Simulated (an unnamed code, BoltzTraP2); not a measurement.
**InP: deformation potentials from strained cells**

Aim: how do the band edges of InP move and split under small strains?

Program: the unnamed code. Level of theory: DFT LDA, scalar-relativistic, plane waves, PAW; PAW set soft_1. Results are calculated unless marked as measured.

The database entry behind the starting cell differs from later determinations by our own check (0.1 to 0.3 % short, probably kX units), so it need not match the best structure at ambient conditions.

## (1) Set-up

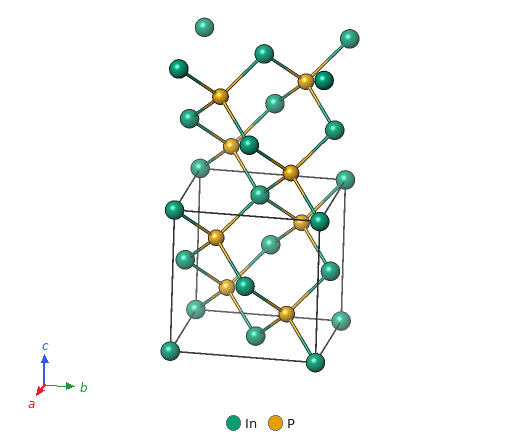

Start, viewed slightly off an axis; indium teal, phosphorus orange. 1×1×2 cells are drawn. This picture shows the conventional cell, with its axes. Bonds to atoms that aren't drawn are left out. Some periodic images of atoms are drawn too.

As a file:

```cif
data_structure
_symmetry_space_group_name_H-M 'F-43m'
_symmetry_Int_Tables_number 216
_cell_length_a 5.8610
_cell_length_b 5.8610
_cell_length_c 5.8610
_cell_angle_alpha 90.000
_cell_angle_beta 90.000
_cell_angle_gamma 90.000
_cell_volume 201.33
loop_
_atom_site_label
_atom_site_type_symbol
_atom_site_symmetry_multiplicity
_atom_site_Wyckoff_symbol
_atom_site_fract_x
_atom_site_fract_y
_atom_site_fract_z
_atom_site_occupancy
In1 In 4 a 0.00000 0.00000 0.00000 1
P1 P 4 c 0.25000 0.25000 0.25000 1
```

## (2) Run at the given cell

The cell keeps its given size, so that the results do not carry the functional's error in volume. Symmetry or small forces leave the ions in place.

input.yaml

```yaml
crystal:
  lattice:
    - [0.0, 2.9305, 2.9305]
    - [2.9305, 0.0, 2.9305]
    - [2.9305, 2.9305, 0.0]
  atoms:
    - { symbol: In, position: [0.0, 0.0, 0.0] }
    - { symbol: P, position: [0.75, 0.75, 0.75] }
kpoints:
  mp_grid: { grid: [10, 10, 10] }
hamiltonian:
  xc: lda
  pseudopotentials: { kind: paw, paw: { folder: soft_1 }, xc_functional: pbe }
scf:
  occupations: { method: gaussian, width: 0.02 }
output:
  forces: true
  stress: true
  eigenvalues: true
  populations: true
```

The run is started by

```console
$ dft run input.yaml --threads 4 --pin off --max-ram 9216MiB --backend cpu --events-out ev --progress --plain --runs-dir out
```

Numbers of over 12 decimals in the logs are rounded to 6 here.

The log of the run:

```text
Engine: dft, aarch64-unknown-linux-gnu
Pseudopotentials: kind: paw
Pseudopotential: In, paw, valence charge 13, recommended cutoff 420 eV (normal), soft_1/In.paw
Pseudopotential: P, paw, valence charge 5, recommended cutoff 420 eV (normal), soft_1/P.paw
Functional definition: SPW92
  exchange = slater_x
  correlation = pw_c
Crystal: 2 atoms, lattice volume = 50.333 Å³
[...]
k-point 1: bands = [... 5 lower, -4.6675, 5.5411, 6.6459, 6.6459, 8.1027, 10.7918, 10.9224, 10.9224]
  k-point 2: bands = [... 5 lower, -4.3343, 3.9993, 6.3577, 6.3577, 8.4235, 11.3017, 11.3017, 11.4061]
  k-point 46: bands = [... 5 lower, -2.2867, 1.0311, 3.8258, 3.8497, 10.4357, 10.6875, 12.7695, 13.2067]
--- Löwdin populations: 2 sites ---
  site symbol       q [e]
     0     In     12.7259
     1      P      5.2263
  spilling = 0.002655 (of n_electrons = 18.000000)
[key lines of the parts left out:]
SCF converged after 7 iterations
Free energy (F): -6183.600913 eV
Fermi energy:    7.014119 eV
P = ⅓ Tr σ = -1.2012 GPa (-12.012 kbar)
```

It took 1.9 s on 4 threads of Arm Neoverse N1, shared host; peak memory 0.31 GiB; 6.3 s of CPU time.

Numbers from this step:

| Item | Value |
| --- | --- |
| free energy | -6183.6009 eV |
| pressure | -1.201 GPa |
| energy per atom | -3091.8005 eV |
| volume per atom | 25.17 Å³/atom |
| VBM k | 0, 0, 0 |
| CBM k | 0, 0, 0 |
| gap on the ground-state mesh | 0.4800 eV |
| direct gap on the ground-state mesh | 0.4800 eV |

At this level the gap is 0.48 eV on the k-mesh of the self-consistent run, which can miss the band edges.

## (3) Curvature at the band edges

The curvature is taken from levels at small steps around each extremum, in 13 directions and at two step lengths.

input.yaml, the sections that differ from step 2:

```yaml
scf:
  occupations: { method: gaussian, width: 0.01 }
  n_extra_bands: 8
output:
  eigenvalues: true
  eigenstates:
    kpoints:
      - [0.0, 0.0, 0.0]
      - [0.0, 0.003731228, 0.003731228]
      - [0.003731228, 0.0, 0.003731228]
      - [0.003731228, 0.003731228, 0.0]
      - [0.002638377, 0.002638377, 0.005276754]
      - [-0.002638377, 0.002638377, 0.0]
      - [0.002638377, 0.005276754, 0.002638377]
      - [-0.002638377, 0.0, 0.002638377]
      [... 151 more points cut here ...]
checkpoint:
  read: start.run
  write: ck
  compress: false
  write_wavefunctions: false
  write_every: 100000
# crystal, kpoints, hamiltonian: as in step 2
```

The log of the run:

```text
[...]
Crystal: 2 atoms, lattice volume = 50.333 Å³
Basis set: ecut = 420 eV, 941 PW (Γ)
Bands: 17, of which v1, the nominal top of the filled ones, is band 9 counted from 1 (8 counted from 0)
Symmetry: 24 space group operations
[...]
k-points: 47 of 1000 (time reversal used)
[...]
--- Band table (eV; the first three rows and the last of 47) ---
  k-point 0: bands = [... 5 lower, -4.7833, 6.7737, 6.7737, 6.7737, 7.2537, 10.7328, 10.7328, 10.7328, ... 4 higher]
  k-point 1: bands = [... 5 lower, -4.6674, 5.5411, 6.6459, 6.6459, 8.1027, 10.7918, 10.9224, 10.9224, ... 4 higher]
  k-point 2: bands = [... 5 lower, -4.3343, 3.9993, 6.3577, 6.3577, 8.4235, 11.3017, 11.3017, 11.4061, ... 4 higher]
  k-point 46: bands = [... 5 lower, -2.2867, 1.0311, 3.8258, 3.8497, 10.4357, 10.6875, 12.7695, 13.2067, ... 4 higher]
[key lines of the parts left out:]
SCF converged after 3 iterations
Free energy (F): -6183.600913 eV
Fermi energy:    7.013787 eV
```

Elapsed: 5.3 s, on 4 threads; peak memory 0.31 GiB; 20 s of CPU time.

Numbers from this step:

```
gap                             : 0.48 eV
least direct gap at the extrema : 0.48 eV
```

Principal masses from central differences at 0.008 and 0.03 1/Å; none where several bands meet, where no mass tensor could be fitted or where the gap at the point is too small for a parabola. Band extrema:

| band | point | k1 | k2 | k3 | valleys in the zone | degeneracy | E - E_VBM (eV) | direct gap there (eV) | m1 (m_e) | m2 (m_e) | m3 (m_e) | DOS mass of one valley (m_e) | conductivity mass (m_e) | non-parabolicity (1/eV) |
| --- | --- | --- | --- | --- | --- | --- | --- | --- | --- | --- | --- | --- | --- | --- |
| conduction | Γ | 0 | 0 | 0 | 1 | 1 | 0.48 | 0.48 | 0.0386 | 0.0386 | 0.0386 | 0.0386 | 0.0386 | 2.1 |
| conduction | L | 0 | 0 | -0.5 | 4 | 1 | 1.306 | 2.296 | 0.132 | 0.132 | 2.15 | 0.335 | 0.192 | - |
| valence | Γ | 0 | 0 | 0 | 1 | 3 | 0 | 0.48 | - | - | - | - | - | - |

The refined gap is 0.480 eV, within a few meV of the value on the ground-state mesh. The valence top is threefold here, which spin–orbit coupling would split.

## (4) Strained cell: uniform, +0.5 %

Uniform scaling of the cell gives the volume potentials and the stiffness against it.

The cell differs from the one that the last finished run ended in (a 4.144 → 4.165 Å, b 4.144 → 4.165 Å, c 4.144 → 4.165 Å).

input.yaml, the sections that differ from step 3:

```yaml
crystal:
  lattice:
    - [0.0, 2.9451525, 2.9451525]
    - [2.9451525, 0.0, 2.9451525]
    - [2.9451525, 2.9451525, 0.0]
  atoms:
    - { symbol: In, position: [0.0, 0.0, 0.0] }
    - { symbol: P, position: [0.75, 0.75, 0.75] }
kpoints:
  mp_grid: { grid: [8, 8, 8] }
output:
  forces: true
  stress: true
  eigenvalues: true
  eigenstates: { kpoints: [[0.0, 0.0, 0.0], [0.0, 0.0, 0.0]] }
  write_potential: true
  volumetric_format: npy
# hamiltonian, scf: as in step 3
# checkpoint: removed
```

The log of the run:

```text
[...]
Crystal: 2 atoms, lattice volume = 51.092 Å³
Basis set: ecut = 420 eV, 965 PW (Γ)
Bands: 17, of which v1, the nominal top of the filled ones, is band 9 counted from 1 (8 counted from 0)
Symmetry: 24 space group operations
[...]
k-points: 29 of 512 (time reversal used)
[...]
k-point 0: bands = [... 5 lower, -4.8694, 6.5859, 6.5859, 6.5859, 6.9839, 10.5439, 10.5439, 10.5439, ... 4 higher]
  k-point 1: bands = [... 5 lower, -4.6937, 4.9654, 6.3994, 6.3994, 8.0099, 10.6729, 10.8196, 10.8196, ... 4 higher]
  k-point 2: bands = [... 5 lower, -4.2024, 3.0881, 6.0290, 6.0290, 8.1497, 11.2450, 11.2450, 11.7025, ... 4 higher]
  k-point 28: bands = [... 5 lower, -2.4362, 0.9189, 3.6437, 3.6785, 10.7618, 10.7900, 11.9489, 12.6295, ... 4 higher]
[key lines of the parts left out:]
SCF converged after 7 iterations
Free energy (F): -6183.590783 eV
Fermi energy:    6.785017 eV
P = ⅓ Tr σ = -2.1575 GPa (-21.575 kbar)
```

The job ended after 1.9 s (4 threads; peak memory 0.29 GiB).

From the run's Fermi level; bands 1 to 9 are filled. Levels at the listed points:

| k1 | k2 | k3 | band 7 (eV) | band 8 (eV) | band 9 (eV) | band 10 (eV) | band 11 (eV) | band 12 (eV) |
| --- | --- | --- | --- | --- | --- | --- | --- | --- |
| 0 | 0 | 0 | -0.1991 | -0.1991 | -0.1991 | 0.1988 | 3.759 | 3.759 |
| 0 | 0 | 0 | -0.1991 | -0.1991 | -0.1991 | 0.1988 | 3.759 | 3.759 |

The pressure is -2.16 GPa.

The run ends at a pressure of -2.16 GPa.

## (5) Strained cell: uniform, -0.5 %

The opposite sign, so that central differences cancel the even orders.

The cell differs from the one that the last finished run ended in (a 4.165 → 4.124 Å, b 4.165 → 4.124 Å, c 4.165 → 4.124 Å).

input.yaml, as its differences from that of step 4:

```diff
@@ -2,5 +2,5 @@
   lattice:
-    - [0.0, 2.9451525, 2.9451525]
-    - [2.9451525, 0.0, 2.9451525]
-    - [2.9451525, 2.9451525, 0.0]
+    - [0.0, 2.9158475, 2.9158475]
+    - [2.9158475, 0.0, 2.9158475]
+    - [2.9158475, 2.9158475, 0.0]
   atoms:
```

The log of the run:

```text
[...]
Crystal: 2 atoms, lattice volume = 49.582 Å³
Basis set: ecut = 420 eV, 941 PW (Γ)
Bands: 17, of which v1, the nominal top of the filled ones, is band 9 counted from 1 (8 counted from 0)
Symmetry: 24 space group operations
[...]
k-points: 29 of 512 (time reversal used)
[...]
k-point 0: bands = [... 5 lower, -4.6932, 6.9686, 6.9686, 6.9686, 7.5295, 10.9256, 10.9256, 10.9256, ... 4 higher]
  k-point 1: bands = [... 5 lower, -4.5089, 5.3570, 6.7722, 6.7722, 8.5067, 11.0817, 11.2122, 11.2122, ... 4 higher]
  k-point 2: bands = [... 5 lower, -3.9927, 3.4150, 6.3845, 6.3845, 8.6167, 11.6473, 11.6473, 12.1700, ... 4 higher]
  k-point 28: bands = [... 5 lower, -2.1145, 1.1784, 3.9005, 3.9253, 11.1490, 11.2935, 12.4082, 13.0119, ... 4 higher]
[key lines of the parts left out:]
SCF converged after 7 iterations
Free energy (F): -6183.602097 eV
Fermi energy:    7.249158 eV
P = ⅓ Tr σ = -0.1877 GPa (-1.877 kbar)
```

Wall time 1.9 s (4 threads); peak memory 0.29 GiB.

From the run's Fermi level; bands 1 to 9 are filled. Levels at the listed points:

| k1 | k2 | k3 | band 7 (eV) | band 8 (eV) | band 9 (eV) | band 10 (eV) | band 11 (eV) | band 12 (eV) |
| --- | --- | --- | --- | --- | --- | --- | --- | --- |
| 0 | 0 | 0 | -0.2805 | -0.2805 | -0.2805 | 0.2803 | 3.676 | 3.676 |
| 0 | 0 | 0 | -0.2805 | -0.2805 | -0.2805 | 0.2803 | 3.676 | 3.676 |

The pressure is -0.19 GPa.

The run ends at a pressure of -0.19 GPa.

## (6) Strained cell: along z, +0.5 %

A stretch along z lowers the symmetry: it can split degenerate edges and shift valleys on the z axis against those on x and y.

The cell differs from the one that the last finished run ended in (a 4.124 → 4.155 Å, b 4.124 → 4.155 Å, c 4.124 → 4.144 Å).

input.yaml, as its differences from that of step 5:

```diff
@@ -2,5 +2,5 @@
   lattice:
-    - [0.0, 2.9158475, 2.9158475]
-    - [2.9158475, 0.0, 2.9158475]
-    - [2.9158475, 2.9158475, 0.0]
+    - [0.0, 2.9305, 2.9451525]
+    - [2.9305, 0.0, 2.9451525]
+    - [2.9305, 2.9305, 0.0]
   atoms:
```

The log of the run:

```text
[...]
Crystal: 2 atoms, lattice volume = 50.585 Å³
Basis set: ecut = 420 eV, 965 PW (Γ)
Bands: 17, of which v1, the nominal top of the filled ones, is band 9 counted from 1 (8 counted from 0)
Symmetry: 8 space group operations
[...]
k-points: 59 of 512 (time reversal used)
[...]
k-point 0: bands = [... 5 lower, -4.8112, 6.6956, 6.7197, 6.7197, 7.1637, 10.6671, 10.6671, 10.6753, ... 4 higher]
  k-point 1: bands = [... 5 lower, -4.6327, 5.0946, 6.5124, 6.5314, 8.1734, 10.8062, 10.9479, 10.9516, ... 4 higher]
  k-point 2: bands = [... 5 lower, -4.1332, 3.1958, 6.1333, 6.1586, 8.3035, 11.3705, 11.3842, 11.8574, ... 4 higher]
  k-point 58: bands = [... 5 lower, -2.4225, 0.8370, 4.3894, 4.3894, 8.3369, 8.8572, 15.6308, 16.0949, ... 4 higher]
[key lines of the parts left out:]
SCF converged after 7 iterations
Free energy (F): -6183.596509 eV
Fermi energy:    6.941768 eV
P = ⅓ Tr σ = -1.5342 GPa (-15.342 kbar)
```

Elapsed: 3.4 s, on 4 threads; peak memory 0.33 GiB; 12 s of CPU time.

From the run's Fermi level; bands 1 to 9 are filled. Levels at the listed points:

| k1 | k2 | k3 | band 7 (eV) | band 8 (eV) | band 9 (eV) | band 10 (eV) | band 11 (eV) | band 12 (eV) |
| --- | --- | --- | --- | --- | --- | --- | --- | --- |
| 0 | 0 | 0 | -0.2461 | -0.2221 | -0.2221 | 0.2219 | 3.725 | 3.725 |
| 0 | 0 | 0 | -0.2461 | -0.2221 | -0.2221 | 0.2219 | 3.725 | 3.725 |

The run ends at a pressure of -1.53 GPa.

## (7) Strained cell: along z, -0.5 %

The same strain reversed: the difference of the two runs gives the linear term.

The cell differs from the one that the last finished run ended in (a 4.155 → 4.134 Å, b 4.155 → 4.134 Å, γ 59.8 → 60.2°).

input.yaml, as its differences from that of step 6:

```diff
@@ -2,4 +2,4 @@
   lattice:
-    - [0.0, 2.9305, 2.9451525]
-    - [2.9305, 0.0, 2.9451525]
+    - [0.0, 2.9305, 2.9158475]
+    - [2.9305, 0.0, 2.9158475]
     - [2.9305, 2.9305, 0.0]
```

The log of the run:

```text
[...]
Crystal: 2 atoms, lattice volume = 50.082 Å³
Basis set: ecut = 420 eV, 941 PW (Γ)
Bands: 17, of which v1, the nominal top of the filled ones, is band 9 counted from 1 (8 counted from 0)
Symmetry: 8 space group operations
[...]
k-points: 59 of 512 (time reversal used)
[...]
k-point 0: bands = [... 5 lower, -4.7525, 6.8313, 6.8313, 6.8552, 7.3456, 10.7918, 10.7998, 10.7998, ... 4 higher]
  k-point 1: bands = [... 5 lower, -4.5711, 5.2251, 6.6367, 6.6557, 8.3390, 10.9424, 11.0802, 11.0811, ... 4 higher]
  k-point 2: bands = [... 5 lower, -4.0633, 3.3048, 6.2517, 6.2771, 8.4591, 11.5051, 11.5178, 12.0132, ... 4 higher]
  k-point 58: bands = [... 5 lower, -2.2954, 0.9627, 4.4452, 4.4452, 8.4118, 8.9241, 15.8842, 16.2841, ... 4 higher]
[key lines of the parts left out:]
SCF converged after 7 iterations
Free energy (F): -6183.600310 eV
Fermi energy:    7.100399 eV
P = ⅓ Tr σ = -0.8781 GPa (-8.781 kbar)
```

Elapsed: 3.3 s, on 4 threads; peak memory 0.33 GiB; 11 s of CPU time.

From the run's Fermi level; bands 1 to 9 are filled. Levels at the listed points:

| k1 | k2 | k3 | band 7 (eV) | band 8 (eV) | band 9 (eV) | band 10 (eV) | band 11 (eV) | band 12 (eV) |
| --- | --- | --- | --- | --- | --- | --- | --- | --- |
| 0 | 0 | 0 | -0.2691 | -0.2691 | -0.2452 | 0.2452 | 3.691 | 3.699 |
| 0 | 0 | 0 | -0.2691 | -0.2691 | -0.2452 | 0.2452 | 3.691 | 3.699 |

The run ends at a pressure of -0.88 GPa.

(Continued in part 2 of 2.)

[Launcher and loader lines and one remark on files are left out of these logs.]

[Logs are printed without paths, hosts, clocks, repeated set-up lines and the standing remarks that a program may print on its own settings, such as how far it seeks lower states.]

[Hosts, paths, dates, database ids (printed as entryN), source tags and the programs' standing remarks are cut or masked in the printed files.]
